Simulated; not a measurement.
Single-point calculation, with input and output: MoS2

The run: single-point calculation of MoS2 (P6₃/mmc, 6 atoms in the cell). Method and program: DFT, LDA, all-electron LAPW, no spin polarisation.

The structure derives from an entry of the Crystallography Open Database.

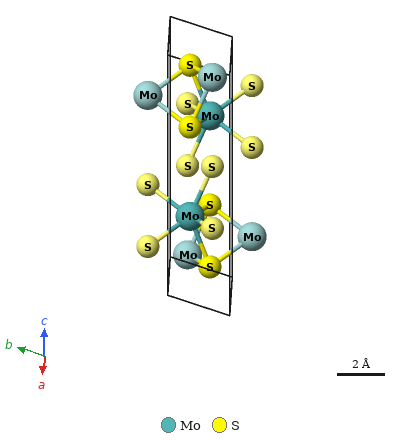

**Figure 1.** The input geometry (ball-and-stick view of the cell of the calculation, seen at an oblique angle; neighbours outside the cell are drawn fainter).

Input
```yaml
crystal:
  lattice:
    - [3.12219126287, 0.0, 0.0]
    - [-1.56109563143, 2.70389694912, 0.0]
    - [0.0, 0.0, 12.0749351227]
  atoms:
    - { symbol: Mo, position: [0.333333333333, 0.666666666667, 0.25] }
    - { symbol: Mo, position: [0.666666666667, 0.333333333333, 0.75] }
    - { symbol: S, position: [0.333333333333, 0.666666666667, 0.621283081595] }
    - { symbol: S, position: [0.666666666667, 0.333333333333, 0.121283081595] }
    - { symbol: S, position: [0.333333333333, 0.666666666667, 0.878716918405] }
    - { symbol: S, position: [0.666666666667, 0.333333333333, 0.378716918405] }
kpoints:
  mp_grid: { grid: [8, 8, 2], shift: [0.5, 0.5, 0.5] }
scf:
  occupations: { method: fixed }
hamiltonian:
  xc: lda
  pseudopotentials: { kind: all_electron, lapw: { basis_error: 0.001 } }
output:
  forces: true
  stress: true
  eigenvalues: true
  eigenstates:
    nscf_kmesh: { grid: [10, 10, 4] }
    de_dk: true
    e_range: [-9, 10.758620573]
  optics:
    e_range: [0, 25]
    de: 0.2
    sigma: 0.25
    bands: { spectra_wanted_up_to: 25 }
    nscf_kmesh: { grid: [10, 10, 4] }
checkpoint:
  write: ck
  write_wavefunctions: false
basis:
  xc_grid: 3
```

Command:
```bash
dft run input.yaml --threads 2 --pin off --max-ram 6144MiB --backend cpu --events-out ev --progress --plain --runs-dir out
```

The program's output
```
Warning: crystal.symmetry: narrowed to the stabiliser of the k-point mesh — unitary ops 24 → 8; excluded 16 operations that carry a point of the 8×8×2 mesh (shift [0.5, 0.5, 0.5]) off the mesh (the run samples exactly the mesh kpoints.mp_grid names, as under crystal.symmetry.detect: false, and its converged state has the mesh's symmetry, not the crystal's; ε∞, the Born charges and the force constants of a linear response (`dielectric:` by the response, `phonons.method: dfpt`) are averaged over those of the crystal's operations that the state keeps within a tolerance, where `mesh_tensors`, `unaveraged_element` or `gamma_mean_max_change_ev_ang2` stands beside them; a row that `dielectric.field_direction` solves alone is averaged likewise, with nothing beside; a Γ-centred mesh of equal divisions is mapped onto itself by every operation and keeps the whole group, as does a half-shifted one under kpoints.further_shifts: images)
LAPW: plane waves up to 8.390 Å⁻¹, error target 1.0e-3 eV per atom; small_component_spin mean_spin; S in spheres of 1.059 Å, 14 of its electrons in bands, Dirac shells []; Mo in spheres of 1.321 Å, 30 of its electrons in bands, Dirac shells [] (how accurate: hamiltonian.pseudopotentials.lapw.basis_error, Limitations)
Engine: dft, x86_64-unknown-linux-gnu
Pseudopotentials: kind: all_electron
Pseudopotential: Mo, LAPW, valence charge 30, lapw/all_electron/scalar/gaussian/Mo, Koelling and Harmon's equation, gaussian nucleus
Pseudopotential: S, LAPW, valence charge 14, lapw/all_electron/scalar/gaussian/S, Koelling and Harmon's equation, gaussian nucleus
Functional definition: SPW92
  exchange = slater_x
  correlation = pw_c
davidson cushion auto → on  (no smearing: the cushion is to keep the highest requested band from converging to the state above it; pin scf.eigensolver.cushion to override)
Crystal: 6 atoms, lattice volume = 101.938 Å³
Basis set: ecut = 268.22362877936996 eV, 975 PW (Γ), exchange–correlation at level 3
Bands: 70, of which v1, the nominal top of the filled ones, is band 58 counted from 1 (57 counted from 0)
Symmetry: 8 space group operations
k-points: 20 of 128
Non-local potential: Mo, projectors of the file, none
Non-local potential: S, projectors of the file, none
Initial density: superposition of atomic densities (chi_scale 0.1, normalization cell, long waves kept (reshape's long-wave potential 0.15 eV rms))
Initial wavefunctions: plane waves of lowest kinetic energy (no species holds an atomic orbital)
Functional: x = slater, c = lda
iter 1 solved again at ethr=4.57e-3 eV; its pass at ethr=1.00e-1 eV (dr2=5.30e0 eV) is discarded
SCF iter   1: F=—  HF=-263459.134872 eV  |F-HF|=—  |Δ(HF+E_count)|=         —  Δρ=6.37e-2  dr2=5.30e0  ethr=4.57e-3  ⟨swp⟩=2.0  Hψ=9239  notcnv=0
preconditioner: auto → Resta (q_TF=auto, 2.788 Å⁻¹)  ε∞=5.4  [insulator: Δε(μ)=1.064 eV  Ē_g=10.504 eV  n_scr=40 (ndim 8)  ℏωp=22.1 eV  f_vac=0.057  ε∞_Penn≈5.4]
SCF iter   2: F=—  HF=-263457.641717 eV  |F-HF|=—  |Δ(HF+E_count)|=    1.49e0  Δρ=3.68e-2  dr2=5.50e0  ethr=4.57e-3  ⟨swp⟩=3.0  Hψ=4214  notcnv=0
iter 3 solved again at ethr=4.35e-4 eV; its pass at ethr=4.57e-3 eV (dr2=5.05e-1 eV) is discarded
SCF iter   3: F=—  HF=-263456.651641 eV  |F-HF|=—  |Δ(HF+E_count)|=   9.90e-1  Δρ=1.85e-2  dr2=5.04e-1  ethr=4.35e-4  ⟨swp⟩=2.0  Hψ=6704  notcnv=0
SCF iter   4: F=—  HF=-263456.488665 eV  |F-HF|=—  |Δ(HF+E_count)|=         —  Δρ=3.47e-3  dr2=4.01e-2  ethr=4.34e-4  ⟨swp⟩=3.0  Hψ=4060  notcnv=0
the basis was enlarged: its passes take 2.5 MiB over the memory plan, 2 of 2 planned eigensolver slots
SCF iter   5: F=—  HF=-263456.481245 eV  |F-HF|=—  |Δ(HF+E_count)|=   7.42e-3  Δρ=2.43e-3  dr2=1.44e-2  ethr=3.46e-5  ⟨swp⟩=3.0  Hψ=4312  notcnv=0
SCF iter   6: F=—  HF=-263456.478284 eV  |F-HF|=—  |Δ(HF+E_count)|=   2.96e-3  Δρ=8.74e-4  dr2=1.57e-3  ethr=1.24e-5  ⟨swp⟩=2.0  Hψ=4160  notcnv=0
SCF iter   7: F=—  HF=-263456.477940 eV  |F-HF|=—  |Δ(HF+E_count)|=   3.44e-4  Δρ=1.00e-4  dr2=2.47e-5  ethr=1.36e-6  ⟨swp⟩=2.2  Hψ=4164  notcnv=0
SCF iter   8: F=—  HF=-263456.477945 eV  |F-HF|=—  |Δ(HF+E_count)|=   4.70e-6  Δρ=6.07e-5  dr2=9.45e-6  ethr=2.13e-8  ⟨swp⟩=3.0  Hψ=4259  notcnv=0
SCF iter   9: F=—  HF=-263456.477943 eV  |F-HF|=—  |Δ(HF+E_count)|=   1.59e-6  Δρ=1.35e-5  dr2=3.81e-7  ethr=8.15e-9  ⟨swp⟩=3.0  Hψ=4279  notcnv=0
SCF iter  10: F=—  HF=-263456.477943 eV  |F-HF|=—  |Δ(HF+E_count)|=   1.09e-7  Δρ=3.22e-6  dr2=1.38e-8  ethr=3.28e-10  ⟨swp⟩=2.9  Hψ=4203  notcnv=0
SCF iter  11: F=—  HF=-263456.477943 eV  |F-HF|=—  |Δ(HF+E_count)|=  6.40e-10  Δρ=6.88e-7  dr2=5.96e-10  ethr=1.72e-11 (applied; sched 1.19e-11)  ⟨swp⟩=3.0  Hψ=4255  notcnv=0
SCF iter  12: F=—  HF=-263456.477943 eV  |F-HF|=—  |Δ(HF+E_count)|=    0.00e0  Δρ=2.93e-7  dr2=2.27e-10  ethr=1.68e-11 (applied; sched 1.00e-12)  ⟨swp⟩=2.0  Hψ=4160  notcnv=0
SCF iter  13: F=-263456.477943 eV  HF=-263456.477943 eV  |F-HF|=1.75e-10  |Δ(HF+E_count)|=  1.75e-10  Δρ=6.67e-8  dr2=5.91e-12  ethr=1.68e-11 (applied; sched 1.00e-12)  ⟨swp⟩=2.0  Hψ=4160  notcnv=0
SCF 1 converged in 13 iterations: F = -263456.477943 eV  dr2 = 5.91e-12
```

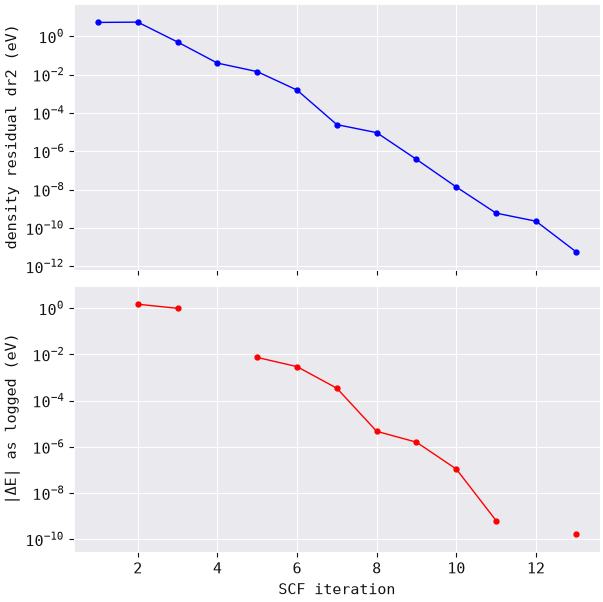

**Figure 2.** Convergence of the self-consistent field: density residual dr2 and size of the energy change against the SCF iteration. The residual falls almost steadily, with no more than small rises.

```
NSCF: frozen V_eff on 93 k-points
NSCF: frozen V_eff on 1 k-points
NSCF: frozen V_eff on 1 k-points
NSCF: frozen V_eff on 93 k-points
SCF converged after 13 iterations
Free energy (F): -263456.477943 eV
Harris-Foulkes:  -263456.477943 eV  (|F-HF|=1.75e-10)
Internal energy: -263456.477943 eV  (E = F + TS)
E sigma→0 (E₀):  -263456.477943 eV
Fermi energy:    12.758421 eV
--- Per-component energies (eV) ---
  E_band       = -13513.402720
  E_kinetic    = 271534.994090
  E_xc         = -9174.811804
  E_electrostatic = -525816.660229  (all electrons and nuclei)
  E_smearing   = -0.000000  (= −TS)
  E_closure    = 0.000000  (closes the sum)
  E_atoms      = -263407.486209  (free atoms, spherical and without spin; not in F)
  Σ components = -263456.477943   (vs F -263456.477943, Δ=0.00e0)
  Basis errors (estimates in eV, not in F): energy 4.7e-4 per atom: plane waves 4.1e-4 (2.4e-4 summed), levels above the bands 0.0e0, relativity 4.7e-9, radial functions 5.9e-5, core shells 4.4e-7; eigenvalues (radial functions only) 1.1e-6; not estimated: angular momenta, meshes, grids; target (lapw.basis_error) 1.0e-3; muffin-tin radii S 1.059 Å, Mo 1.321 Å
--- Forces (eV/Å), atoms counted from 1 ---
  atom   1  Mo     0.00026659    -0.00015392     0.00000000
  atom   2  Mo    -0.00026659     0.00015392     0.00000000
  atom   3  S      0.00015211    -0.00008782    -0.00327234
  atom   4  S     -0.00015211     0.00008782    -0.00327234
  atom   5  S      0.00015211    -0.00008782     0.00327234
  atom   6  S     -0.00015211     0.00008782     0.00327234
  max |Σ_I F_I| component: 8.67e-19 eV/Å
--- Stress (GPa, compression-positive) ---
        0.055954      -0.000456       0.000000
       -0.000456       0.055427       0.000000
        0.000000       0.000000       0.043517
  P = ⅓ Tr σ = 0.0516 GPa (0.516 kbar)
--- Band table (eV; the first three rows and the last of 20) ---
  k-point 0: bands = ["-362.8070", "-362.8070", "-362.7869", "-362.7869", "-362.7867", "-362.7867", "-205.3683", "-205.3683", "-205.3682", "-205.3682", "-205.3554", "-205.3554", "-205.3454", "-205.3454", "-205.3454", "-205.3454", "-192.0263", "-192.0263", "-192.0263", "-192.0263", "-137.7412", "-137.7412", "-137.7412", "-137.7412", "-137.7412", "-137.7412", "-137.7412", "-137.7412", "-137.6920", "-137.6920", "-137.6920", "-137.6920", "-48.4402", "-48.4402", "-22.6883", "-22.6882", "-22.4619", "-22.4619", "-22.4213", "-22.4213", "-2.0741", "-1.8430", "-0.8442", "-0.4709", "6.0235", "6.8376", "9.0655", "9.1417", "9.1589", "9.7114", "9.7255", "9.9833", "10.3470", "10.3989", "10.8893", "11.2822", "12.2003", "12.5314", "14.8480", "14.8573", "14.9819", "15.0904", "15.1041", "15.2222", "15.4116", "15.4557", "19.3779", "19.4210", "21.6238", "21.7098"]
  k-point 1: bands = ["-362.8070", "-362.8070", "-362.7869", "-362.7869", "-362.7867", "-362.7867", "-205.3683", "-205.3683", "-205.3682", "-205.3682", "-205.3554", "-205.3554", "-205.3454", "-205.3454", "-205.3454", "-205.3454", "-192.0263", "-192.0263", "-192.0263", "-192.0263", "-137.7412", "-137.7412", "-137.7412", "-137.7412", "-137.7412", "-137.7412", "-137.7412", "-137.7412", "-137.6920", "-137.6920", "-137.6920", "-137.6920", "-48.4248", "-48.4248", "-22.6585", "-22.6585", "-22.6052", "-22.6052", "-22.4581", "-22.4581", "-1.4984", "-1.2828", "-0.5754", "-0.2697", "6.5073", "7.1758", "8.2332", "8.3248", "8.6306", "8.9704", "9.5572", "9.6505", "10.2234", "10.2608", "10.8799", "11.2605", "11.5936", "11.6029", "14.1282", "14.5961", "14.6687", "14.8420", "15.1233", "15.2905", "16.0480", "16.2537", "20.5303", "20.7714", "21.3465", "21.4708"]
  k-point 2: bands = ["-362.8070", "-362.8070", "-362.7869", "-362.7869", "-362.7867", "-362.7867", "-205.3683", "-205.3683", "-205.3682", "-205.3682", "-205.3554", "-205.3554", "-205.3454", "-205.3454", "-205.3454", "-205.3454", "-192.0263", "-192.0263", "-192.0263", "-192.0263", "-137.7412", "-137.7412", "-137.7412", "-137.7412", "-137.7412", "-137.7412", "-137.7412", "-137.7412", "-137.6920", "-137.6920", "-137.6920", "-137.6920", "-48.4066", "-48.4066", "-22.7704", "-22.7704", "-22.6232", "-22.6232", "-22.5013", "-22.5013", "-0.6877", "-0.5239", "-0.2000", "-0.0099", "6.4679", "6.7791", "7.4534", "7.6555", "8.0762", "8.5111", "9.0384", "9.1556", "10.3832", "10.5141", "10.6718", "10.7808", "11.2649", "11.3367", "14.1667", "14.5589", "14.6755", "14.9413", "15.5341", "16.0547", "16.3773", "16.7974", "19.3911", "19.8214", "20.4838", "20.5998"]
  k-point 19: bands = ["-362.8070", "-362.8070", "-362.7869", "-362.7869", "-362.7867", "-362.7867", "-205.3683", "-205.3683", "-205.3682", "-205.3682", "-205.3554", "-205.3554", "-205.3454", "-205.3454", "-205.3454", "-205.3454", "-192.0263", "-192.0263", "-192.0263", "-192.0263", "-137.7412", "-137.7412", "-137.7412", "-137.7412", "-137.7412", "-137.7412", "-137.7412", "-137.7412", "-137.6920", "-137.6920", "-137.6920", "-137.6920", "-48.3981", "-48.3981", "-22.8544", "-22.8544", "-22.6068", "-22.6068", "-22.5118", "-22.5118", "-0.2176", "-0.1209", "0.0128", "0.1034", "6.0706", "6.3396", "7.0434", "7.2107", "7.7993", "8.3093", "8.9427", "9.0108", "10.0821", "10.3438", "11.1575", "11.2853", "11.3219", "11.4730", "14.5580", "14.6165", "14.8565", "15.1649", "15.8179", "16.4634", "16.5059", "16.8391", "18.3795", "18.9255", "19.5327", "20.0882"]
--- Fermi surface from the table of eigenstates not read: on its mesh, or on one of the eight of every second point, the electrons fill whole bands (an insulator's do; a metal wants a denser output.eigenstates.nscf_kmesh) ---
```

Summary

| quantity | value |
| --- | --- |
| outcome | converged |
| space group (tolerance 0.01 Å) | P6₃/mmc (194) |
| electrons in bands (core shells apart) | 116 |
| free energy | −263456.4779 eV |
| Fermi energy | 12.758 eV |
| gap on the k-point mesh | 1.02 eV |
| pressure | 0.05 GPa |
| largest force (length of the vector) | 0.003 eV/Å |
| hardware | 2 threads of Intel Xeon (Sapphire Rapids), 64 GiB of memory available, shared host |
| wall time | 2.6 min (CPU time 5.2 min) |
| peak memory | 1.1 GiB |

Remarks

Settings chosen away from the usual ones: kpoints.mp_grid.shift = [0.5, 0.5, 0.5], basis.xc_grid = 3. Warnings of the run: the k-point mesh lowers the symmetry that the run can use.
